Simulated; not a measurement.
**Geometry relaxation of BN (part 1 of 2)**

System: BN (2 atoms in the cell).
Method: DFT PBEsol, scalar-relativistic, plane waves, PAW, no spin polarisation.

The structure derives from a Materials Project entry. It belongs to a series of runs on one base structure; here: relaxed at 9 GPa.

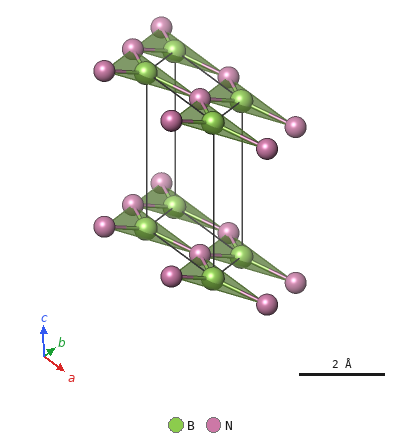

The starting structure (polyhedral view of the cell of the calculation, seen slightly off an axis; polyhedra are completed across the faces of the cell).

Input file:
```yaml
crystal:
  lattice:
    - [2.4942240706, 0.0015369396, -0.2228945706]
    - [-1.2384763382, 2.1650289388, 0.2228556015]
    - [-0.9343152293, -0.9056238753, 3.5529683602]
  atoms:
    - { symbol: B, position: [0.9908805789, 0.9913440606, -0.0063894393] }
    - { symbol: "N", position: [0.6572684211, 0.3245399394, 0.9931944393] }
basis:
  ecutwfc: 420
kpoints:
  mp_grid: { grid: [12, 12, 12] }
hamiltonian:
  xc: pbesol
scf:
  occupations: { method: fixed }
output:
  forces: true
  stress: true
  eigenvalues: true
relax:
  adjacent_minimum: "off"
  f_tol: 0.001
  max_steps: 60
  cell: { stress_tol: 0.02, p_target: 9.0 }
```

Launch command:
```bash
dft run input.yaml --threads 1 --pin off --max-ram 3072MiB --backend cpu --events-out ev --progress --plain --runs-dir out
```

The program's output:
```
Warning: the atoms were moved onto the symmetric positions of the space group found under crystal.symmetry.tolerance 1.0e-5 (fractional; no operation is sought that the atoms, as they stand in a round, miss by more than twice it, and no atom is moved by as much as it), and the run uses the moved positions. Before a round's move an operation carried an atom to 1.97e-7 Å from where it should land, the largest such distance. Atom 0 (counting from 0) moved farthest, by 9.87e-8 Å; the longest move in fractions of the cell, of whichever atom, is 5.6e-3 of the tolerance, in 1 round. To run the atoms as typed, lower crystal.symmetry.tolerance until the operations that they miss are no longer found, or set crystal.symmetry.detect: false (a key that needs symmetry detection or time reversal refuses this as the deck is read). The positions used, in the order of the run's atom list: position: [0.9908805395, 0.9913440212, -0.0063894393]; position: [0.6572684605000001, 0.32453997879999996, 0.9931944393]; The lattice was moved too: crystal.lattice misses the space group found at crystal.symmetry.tolerance 1.0e-5 in a digit that the deck types, which is why this is a warning: making the lattice exact moves one of its numbers by a whole unit of that number's last typed decimal, or more. The operation that it misses by the most changes a squared length by the fraction 9.48e-6. The run uses the lattice that is a stretch of the typed one, with no rotation, onto the one that keeps every operation to a double's rounding (on a very oblique basis the stretch itself rounds by more); the deck's lattice vector that moved farthest moved by 8.79e-6 Å. To run the lattice as typed, set crystal.symmetry.tolerance under 9.48e-6, the least fraction by which an operation that the lattice misses changes a squared length (the same key also sets how far an atom may lie from its image, so lowering it can lose operations that the atoms keep only within it), or set crystal.symmetry.detect: false, as for the atoms. crystal.lattice made exact, in Å and degrees: [[2.49422438422434, 0.0015368154620891104, -0.22289162172150373], [-1.2384760745475951, 2.1650287284446215, 0.22285855037969496], [-0.9343113691414062, -0.9056165500602079, 3.5529654112213844]]. Pasted over the deck's crystal.lattice, beside positions in fractional coordinates, it runs the same cell (given as lengths and angles, that cell in the form's own orientation, a rigid turn of the misfit's size from the one run here, for which a checkpoint.post_process_only pass over this run's state can be refused: where this run relaxes nothing, give such a pass this deck's own crystal.lattice, as typed; behind a relaxation, as crystal.lattice, the state's own cell, identity.cell in its checkpoint.json), and a matrix so pasted ends this notice, except on a very skew basis of the lattice, where the rounding of the pasted numbers themselves can read as a misfit: the cell is then moved again, and that move is told again. The lattice as run is in this notice's lattice.as_run_ang field (Run.prep()["deck_notices"] in Python, the deck_notice line of an events file, deck_notices of dft run --dry-run=json, or deck_notices in record.json in the deck's checkpoint.write directory).
Engine: dft, aarch64-unknown-linux-gnu
Pseudopotentials: kind: paw
Pseudopotential: B, paw, valence charge 3, recommended cutoff 420 eV (normal), B.paw
Pseudopotential: N, paw, valence charge 5, recommended cutoff 420 eV (normal), N.paw
Functional definition: PBEsol
  exchange = pbesol_x
  correlation = pbesol_c
Crystal: 2 atoms, lattice volume = 18.995 Å³
Basis set: ecut = 420 eV, 371 PW (Γ), exchange–correlation on 36×36×54 points (8 copies of the dense FFT grid, shifted against one another)
Bands: 8, of which v1, the nominal top of the filled ones, is band 4 counted from 1 (3 counted from 0)
Symmetry: 2 space group operations
Space group: Cm (ITA 8), of the structure as read, at distance tolerance 2.7e-5 Å
k-points: 476 of 1728 (time reversal used)
Non-local potential: B, projectors of the file, l = 0: 2, l = 1: 2, l = 2: 1
Non-local potential: N, projectors of the file, l = 0: 2, l = 1: 2, l = 2: 1
PAW form: soft (Blöchl's): semilocal exchange-correlation on the pseudo side does not see the compensation charge
PAW frozen core: B, regenerated for the run's functional, and the local potential with it (the file was generated under x = pbe(κ = 0.804, μ = 0.2195149727645171), c = pbe(β = 0.06672455060314922))
PAW frozen core: N, regenerated for the run's functional, and the local potential with it (the file was generated under x = pbe(κ = 0.804, μ = 0.2195149727645171), c = pbe(β = 0.06672455060314922))
PAW one-centre angular grid: B, 110 points (default); XC on 64 Gauss nodes
PAW one-centre angular grid: N, 110 points (default); XC on 64 Gauss nodes
Initial density: superposition of atomic densities (neutral atoms: chi_scale 0, normalization atom), corrected by the library's trained network
Initial wavefunctions: pseudopotential atomic-orbital guess
Functional: x = pbesol(κ = 0.804, μ = 0.12345679012345678), c = pbesol(β = 0.046)
SCF iter   1: F=—  HF=-533.782558 eV  |F-HF|=—  |Δ(HF+E_count)|=         —  Δρ=8.73e-3  dr2=1.29e-2  ethr=1.77e-3  ⟨swp⟩=3.9  Hψ=21432  notcnv=0  defer=775
preconditioner: auto → none  [insulator: Δε(μ)=4.148 eV  Ē_g=18.282 eV  n_scr=2 (ndim 8)  ℏωp=24.1 eV  f_vac=0.041  ε∞_Penn≈2.7]
SCF iter   2: F=—  HF=-533.779878 eV  |F-HF|=—  |Δ(HF+E_count)|=   2.68e-3  Δρ=3.09e-3  dr2=1.26e-3  ethr=1.61e-4  ⟨swp⟩=2.9  Hψ=10049  notcnv=0  defer=945
SCF iter   3: F=—  HF=-533.779586 eV  |F-HF|=—  |Δ(HF+E_count)|=   2.92e-4  Δρ=8.73e-4  dr2=7.72e-5  ethr=1.57e-5  ⟨swp⟩=2.3  Hψ=6254  notcnv=0  defer=945
SCF iter   4: F=—  HF=-533.779642 eV  |F-HF|=—  |Δ(HF+E_count)|=   5.64e-5  Δρ=1.29e-4  dr2=1.24e-6  ethr=9.65e-7  ⟨swp⟩=2.7  Hψ=6460  notcnv=0  defer=943
iter 5 did not close the SCF: its close was put off for the readings that it lacked (scf_convergence_deferred on its scf_iter line)
SCF iter   5: F=-533.779646 eV  HF=-533.779646 eV  |F-HF|=8.00e-8  |Δ(HF+E_count)|=   3.24e-6  Δρ=1.73e-5  dr2=1.38e-8  ethr=1.55e-8  ⟨swp⟩=2.7  Hψ=5504  notcnv=0  defer=950
SCF iter   6: F=-533.779646 eV  HF=-533.779646 eV  |F-HF|=3.31e-10  |Δ(HF+E_count)|=   8.63e-8  Δρ=9.93e-7  dr2=1.47e-10  ethr=1.72e-10  ⟨swp⟩=4.2  Hψ=19280  notcnv=0
SCF 1 converged in 6 iterations: F = -533.779646 eV  dr2 = 1.47e-10
  greatest PAW one-centre occupation: 0.795 electrons in one spin orbital (limit 2), on the N atom at site 1 (counted from 0), in its partial waves of l = 0
relax step   1: F+E_penalty+E_count = -533.77964570 eV  Δ(F+E_penalty+E_count) = +0.000e0 eV  max|allowed force component| = 1.192e-4 eV/Å  Δτ_max = 0.0000 Å  P = -0.001 GPa  Ω = 18.995 Å³  (6 SCF iters, dr2 threshold 1.00e-7 eV, accepted)
Crystal: 2 atoms, lattice volume = 17.885 Å³
Basis set: ecut = 420 eV, 341 PW (Γ), exchange–correlation on 36×36×54 points (8 copies of the dense FFT grid, shifted against one another)
Initial density: handed on by an earlier stage of this run
Initial wavefunctions: those handed on with the density
iter 1 solved again at ethr=2.06e-4 eV; its pass at ethr=3.10e-3 eV (dr2=1.64e-2 eV) is discarded
SCF iter   1: F=—  HF=-533.782740 eV  |F-HF|=—  |Δ(HF+E_count)|=         —  Δρ=8.37e-3  dr2=1.73e-2  ethr=2.06e-4  ⟨swp⟩=1.0  Hψ=31611  notcnv=0  defer=104
preconditioner: auto → none  [insulator: Δε(μ)=4.236 eV  Ē_g=18.700 eV  n_scr=2 (ndim 8)  ℏωp=24.8 eV  f_vac=0.000  ε∞_Penn≈2.8]
SCF iter   2: F=—  HF=-533.777815 eV  |F-HF|=—  |Δ(HF+E_count)|=   4.93e-3  Δρ=3.97e-3  dr2=1.94e-3  ethr=2.06e-4  ⟨swp⟩=2.8  Hψ=6511  notcnv=0  defer=945
SCF iter   3: F=—  HF=-533.777485 eV  |F-HF|=—  |Δ(HF+E_count)|=   3.29e-4  Δρ=1.22e-3  dr2=2.78e-4  ethr=2.43e-5  ⟨swp⟩=2.3  Hψ=6331  notcnv=0  defer=945
SCF iter   4: F=—  HF=-533.777503 eV  |F-HF|=—  |Δ(HF+E_count)|=   1.73e-5  Δρ=3.31e-4  dr2=8.42e-6  ethr=3.48e-6  ⟨swp⟩=2.9  Hψ=6605  notcnv=0  defer=951
SCF iter   5: F=—  HF=-533.777510 eV  |F-HF|=—  |Δ(HF+E_count)|=   7.79e-6  Δρ=1.49e-5  dr2=2.99e-8  ethr=2.50e-9  ⟨swp⟩=5.3  Hψ=25773  notcnv=0
SCF iter   6: F=-533.777510 eV  HF=-533.777510 eV  |F-HF|=5.93e-10  |Δ(HF+E_count)|=  8.33e-10  Δρ=1.96e-6  dr2=2.79e-10  ethr=3.73e-10  ⟨swp⟩=2.0  Hψ=13652  notcnv=0
SCF 2 converged in 6 iterations: F = -533.777510 eV  dr2 = 2.79e-10
  greatest PAW one-centre occupation: 0.797 electrons in one spin orbital (limit 2), on the N atom at site 1 (counted from 0), in its partial waves of l = 0
relax step   2: F+E_penalty+E_count = -533.77751044 eV  Δ(F+E_penalty+E_count) = +2.135e-3 eV  max|allowed force component| = 1.272e-2 eV/Å  Δτ_max = 0.0001 Å  P = +4.341 GPa  Ω = 17.885 Å³  energy of the carried Pulay correction = +4.556e-3 eV  (6 SCF iters, dr2 threshold 2.00e-7 eV, accepted)
Crystal: 2 atoms, lattice volume = 16.885 Å³
Basis set: ecut = 420 eV, 311 PW (Γ), exchange–correlation on 36×36×54 points (8 copies of the dense FFT grid, shifted against one another)
iter 1 solved again at ethr=1.50e-4 eV; its pass at ethr=3.10e-3 eV (dr2=1.20e-2 eV) is discarded
SCF iter   1: F=—  HF=-533.769572 eV  |F-HF|=—  |Δ(HF+E_count)|=         —  Δρ=7.56e-3  dr2=1.28e-2  ethr=1.50e-4  ⟨swp⟩=1.0  Hψ=31792  notcnv=0  defer=249
preconditioner: auto → none  [insulator: Δε(μ)=4.086 eV  Ē_g=18.940 eV  n_scr=2 (ndim 8)  ℏωp=25.6 eV  f_vac=0.000  ε∞_Penn≈2.8]
SCF iter   2: F=—  HF=-533.766344 eV  |F-HF|=—  |Δ(HF+E_count)|=   3.23e-3  Δρ=3.65e-3  dr2=1.50e-3  ethr=1.50e-4  ⟨swp⟩=2.8  Hψ=6469  notcnv=0  defer=945
SCF iter   3: F=—  HF=-533.766188 eV  |F-HF|=—  |Δ(HF+E_count)|=   1.56e-4  Δρ=1.21e-3  dr2=2.29e-4  ethr=1.87e-5  ⟨swp⟩=2.6  Hψ=6477  notcnv=0  defer=945
SCF iter   4: F=—  HF=-533.766221 eV  |F-HF|=—  |Δ(HF+E_count)|=   3.27e-5  Δρ=3.06e-4  dr2=6.49e-6  ethr=2.87e-6  ⟨swp⟩=3.0  Hψ=6427  notcnv=0  defer=939
SCF iter   5: F=—  HF=-533.766227 eV  |F-HF|=—  |Δ(HF+E_count)|=   5.94e-6  Δρ=1.30e-5  dr2=1.71e-8  ethr=2.50e-9  ⟨swp⟩=5.3  Hψ=25185  notcnv=0
SCF iter   6: F=-533.766227 eV  HF=-533.766227 eV  |F-HF|=2.19e-10  |Δ(HF+E_count)|=   4.84e-9  Δρ=2.10e-6  dr2=4.20e-10  ethr=2.14e-10  ⟨swp⟩=2.0  Hψ=13361  notcnv=0
SCF 3 converged in 6 iterations: F = -533.766227 eV  dr2 = 4.20e-10
  greatest PAW one-centre occupation: 0.798 electrons in one spin orbital (limit 2), on the N atom at site 1 (counted from 0), in its partial waves of l = 0
relax step   3: F+E_penalty+E_count = -533.76622677 eV  Δ(F+E_penalty+E_count) = +1.128e-2 eV  max|allowed force component| = 1.456e-2 eV/Å  Δτ_max = 0.0011 Å  P = +7.204 GPa  Ω = 16.885 Å³  energy of the carried Pulay correction = +8.924e-3 eV  (6 SCF iters, dr2 threshold 2.00e-7 eV, accepted)
Crystal: 2 atoms, lattice volume = 15.986 Å³
Basis set: ecut = 420 eV, 303 PW (Γ), exchange–correlation on 36×36×54 points (8 copies of the dense FFT grid, shifted against one another)
iter 1 solved again at ethr=1.05e-4 eV; its pass at ethr=3.10e-3 eV (dr2=8.43e-3 eV) is discarded
SCF iter   1: F=—  HF=-533.747274 eV  |F-HF|=—  |Δ(HF+E_count)|=         —  Δρ=6.86e-3  dr2=8.95e-3  ethr=1.05e-4  ⟨swp⟩=1.0  Hψ=32102  notcnv=0  defer=517
preconditioner: auto → none  [insulator: Δε(μ)=3.870 eV  Ē_g=19.131 eV  n_scr=2 (ndim 8)  ℏωp=26.3 eV  f_vac=0.000  ε∞_Penn≈2.9]
SCF iter   2: F=—  HF=-533.745508 eV  |F-HF|=—  |Δ(HF+E_count)|=   1.77e-3  Δρ=3.40e-3  dr2=1.14e-3  ethr=1.05e-4  ⟨swp⟩=2.8  Hψ=6412  notcnv=0  defer=945
SCF iter   3: F=—  HF=-533.745501 eV  |F-HF|=—  |Δ(HF+E_count)|=   7.32e-6  Δρ=1.22e-3  dr2=1.93e-4  ethr=1.43e-5  ⟨swp⟩=2.7  Hψ=6497  notcnv=0  defer=945
SCF iter   4: F=—  HF=-533.745538 eV  |F-HF|=—  |Δ(HF+E_count)|=   3.75e-5  Δρ=2.74e-4  dr2=4.69e-6  ethr=2.41e-6  ⟨swp⟩=2.9  Hψ=6345  notcnv=0  defer=888
SCF iter   5: F=-533.745542 eV  HF=-533.745542 eV  |F-HF|=3.44e-9  |Δ(HF+E_count)|=   3.82e-6  Δρ=1.25e-5  dr2=9.91e-9  ethr=2.50e-9  ⟨swp⟩=5.4  Hψ=24475  notcnv=0
SCF 4 converged in 5 iterations: F = -533.745542 eV  dr2 = 9.91e-9
relax step   4: F+E_penalty+E_count = -533.74554214 eV  Δ(F+E_penalty+E_count) = +2.068e-2 eV  max|allowed force component| = 3.134e-2 eV/Å  Δτ_max = 0.0016 Å  P = +8.479 GPa  Ω = 15.986 Å³  energy of the carried Pulay correction = +1.308e-2 eV  (5 SCF iters, dr2 threshold 2.00e-7 eV, accepted)
Crystal: 2 atoms, lattice volume = 15.484 Å³
Basis set: ecut = 420 eV, 285 PW (Γ), exchange–correlation on 36×36×54 points (8 copies of the dense FFT grid, shifted against one another)
iter 1 solved again at ethr=2.89e-5 eV; its pass at ethr=3.10e-3 eV (dr2=2.31e-3 eV) is discarded
SCF iter   1: F=—  HF=-533.725119 eV  |F-HF|=—  |Δ(HF+E_count)|=         —  Δρ=4.06e-3  dr2=2.74e-3  ethr=2.89e-5  ⟨swp⟩=1.9  Hψ=31076  notcnv=0  defer=751
preconditioner: auto → none  [insulator: Δε(μ)=3.742 eV  Ē_g=19.225 eV  n_scr=2 (ndim 8)  ℏωp=26.7 eV  f_vac=0.000  ε∞_Penn≈2.9]
SCF iter   2: F=—  HF=-533.724704 eV  |F-HF|=—  |Δ(HF+E_count)|=   4.15e-4  Δρ=2.02e-3  dr2=3.68e-4  ethr=2.89e-5  ⟨swp⟩=2.6  Hψ=6344  notcnv=0  defer=946
SCF iter   3: F=—  HF=-533.724727 eV  |F-HF|=—  |Δ(HF+E_count)|=   2.35e-5  Δρ=7.52e-4  dr2=6.48e-5  ethr=4.60e-6  ⟨swp⟩=2.9  Hψ=6530  notcnv=0  defer=949
SCF iter   4: F=—  HF=-533.724743 eV  |F-HF|=—  |Δ(HF+E_count)|=   1.59e-5  Δρ=1.51e-4  dr2=1.34e-6  ethr=8.10e-7  ⟨swp⟩=2.4  Hψ=5706  notcnv=0  defer=21
SCF iter   5: F=-533.724744 eV  HF=-533.724744 eV  |F-HF|=1.61e-9  |Δ(HF+E_count)|=   1.12e-6  Δρ=9.34e-6  dr2=6.18e-9  ethr=2.50e-9  ⟨swp⟩=6.5  Hψ=21879  notcnv=0
SCF 5 converged in 5 iterations: F = -533.724744 eV  dr2 = 6.18e-9
relax step   5: F+E_penalty+E_count = -533.72474437 eV  Δ(F+E_penalty+E_count) = +2.080e-2 eV  max|allowed force component| = 1.386e-2 eV/Å  Δτ_max = 0.0050 Å  P = +8.992 GPa  Ω = 15.484 Å³  energy of the carried Pulay correction = +1.549e-2 eV  (5 SCF iters, dr2 threshold 2.00e-7 eV, accepted)
Crystal: 2 atoms, lattice volume = 15.479 Å³
iter 1 solved again at ethr=2.06e-8 eV; its pass at ethr=3.10e-3 eV (dr2=1.65e-6 eV) is discarded
SCF iter   1: F=—  HF=-533.724482 eV  |F-HF|=—  |Δ(HF+E_count)|=         —  Δρ=1.23e-4  dr2=1.62e-6  ethr=2.06e-8  ⟨swp⟩=2.0  Hψ=27637  notcnv=0  defer=13
preconditioner: auto → none  [insulator: Δε(μ)=3.718 eV  Ē_g=19.210 eV  n_scr=2 (ndim 8)  ℏωp=26.7 eV  f_vac=0.000  ε∞_Penn≈2.9]
SCF iter   2: F=—  HF=-533.724482 eV  |F-HF|=—  |Δ(HF+E_count)|=   2.43e-7  Δρ=4.71e-5  dr2=1.54e-7  ethr=2.03e-8  ⟨swp⟩=2.5  Hψ=5250  notcnv=0  defer=12
SCF iter   3: F=—  HF=-533.724482 eV  |F-HF|=—  |Δ(HF+E_count)|=   4.94e-8  Δρ=1.52e-5  dr2=1.99e-8  ethr=1.93e-9  ⟨swp⟩=2.1  Hψ=5662  notcnv=0  defer=12
SCF iter   4: F=-533.724482 eV  HF=-533.724482 eV  |F-HF|=2.03e-10  |Δ(HF+E_count)|=   5.44e-9  Δρ=5.71e-6  dr2=2.50e-9  ethr=1.50e-10  ⟨swp⟩=6.2  Hψ=19539  notcnv=0
SCF 6 converged in 4 iterations: F = -533.724482 eV  dr2 = 2.50e-9
relax step   6: F+E_penalty+E_count = -533.72448218 eV  Δ(F+E_penalty+E_count) = +2.622e-4 eV  max|allowed force component| = 4.864e-4 eV/Å  Δτ_max = 0.0008 Å  P = +8.993 GPa  Ω = 15.479 Å³  energy of the carried Pulay correction = +1.552e-2 eV  (4 SCF iters, dr2 threshold 1.20e-8 eV, accepted)
Basis set: ecut = 420 eV, 285 PW (Γ), exchange–correlation on 36×36×48 points (8 copies of the dense FFT grid, shifted against one another)
Initial wavefunctions: pseudopotential atomic-orbital guess (no wavefunctions were taken with the density)
iter 1 solved again at ethr=1.14e-7 eV; its pass at ethr=3.10e-3 eV (dr2=9.14e-6 eV) is discarded
SCF iter   1: F=—  HF=-533.720212 eV  |F-HF|=—  |Δ(HF+E_count)|=         —  Δρ=5.52e-4  dr2=5.43e-6  ethr=1.14e-7  ⟨swp⟩=2.3  Hψ=31087  notcnv=0  defer=883
preconditioner: auto → none  [insulator: Δε(μ)=3.717 eV  Ē_g=19.210 eV  n_scr=2 (ndim 8)  ℏωp=26.7 eV  f_vac=0.000  ε∞_Penn≈2.9]
SCF iter   2: F=—  HF=-533.720227 eV  |F-HF|=—  |Δ(HF+E_count)|=   1.52e-5  Δρ=2.69e-4  dr2=1.34e-6  ethr=6.78e-8  ⟨swp⟩=2.6  Hψ=5785  notcnv=0  defer=300
SCF iter   3: F=—  HF=-533.720232 eV  |F-HF|=—  |Δ(HF+E_count)|=   4.97e-6  Δρ=8.07e-5  dr2=3.91e-7  ethr=1.68e-8  ⟨swp⟩=2.3  Hψ=5585  notcnv=0
SCF iter   4: F=—  HF=-533.720232 eV  |F-HF|=—  |Δ(HF+E_count)|=   1.72e-7  Δρ=7.29e-6  dr2=2.09e-9  ethr=4.88e-9  ⟨swp⟩=2.5  Hψ=5764  notcnv=0
SCF iter   5: F=—  HF=-533.720232 eV  |F-HF|=—  |Δ(HF+E_count)|=   3.44e-9  Δρ=6.70e-7  dr2=1.84e-11  ethr=2.61e-11  ⟨swp⟩=2.6  Hψ=5726  notcnv=0
SCF iter   6: F=-533.720232 eV  HF=-533.720232 eV  |F-HF|=2.27e-13  |Δ(HF+E_count)|=  3.09e-11  Δρ=4.73e-8  dr2=1.13e-13  ethr=1.00e-12  ⟨swp⟩=6.3  Hψ=18815  notcnv=0
SCF 7 converged in 6 iterations: F = -533.720232 eV  dr2 = 1.13e-13
relax step   7: F+E_penalty+E_count = -533.72023215 eV  Δ(F+E_penalty+E_count) = +4.250e-3 eV  max|allowed force component| = 5.334e-4 eV/Å  Δτ_max = 0.0000 Å  P = +8.494 GPa  Ω = 15.479 Å³  stress off target by 7.02e-1 GPa  SCF on the basis re-selected at this cell (its energy is not comparable with the rows above)  (6 SCF iters)
basis re-selected at this cell: Δ(F+E_penalty+E_count) = +4.250e-3 eV, ΔP = -0.499 GPa vs the last step (what re-selecting the basis moved, of the pressure what is left beyond the Pulay correction that the steps carried, after the strain that the cell walked since its last selection, with what the two solves' SCF thresholds leave and, on support functions, any second-order correction that the steps lacked; it is no measure of the basis error at this ecutwfc). The dense FFT grid was sized anew with the basis: this SCF ran on 18×18×24 points, the steps before it on 18×18×27, so part of this shift can come from that change (see relax.cell in the input reference). This SCF's stress stands 7.02e-1 GPa from its target on what of the cell is left free (relax.cell.stress_tol is 2.00e-2 GPa) and its largest allowed force component is 5.33e-4 eV/Å (relax.f_tol is 1.00e-3 eV/Å): not within both, so this SCF does not close the relaxation
Crystal: 2 atoms, lattice volume = 15.363 Å³
iter 1 solved again at ethr=2.90e-6 eV; its pass at ethr=3.10e-3 eV (dr2=2.32e-4 eV) is discarded
```

The PBEsol cell relaxation behind this (2 atoms in its input) needed 2 min (wall time) on one thread of Arm Neoverse V1, with a peak memory of 0.4 GiB. The host was shared with other jobs. The program was a development build.
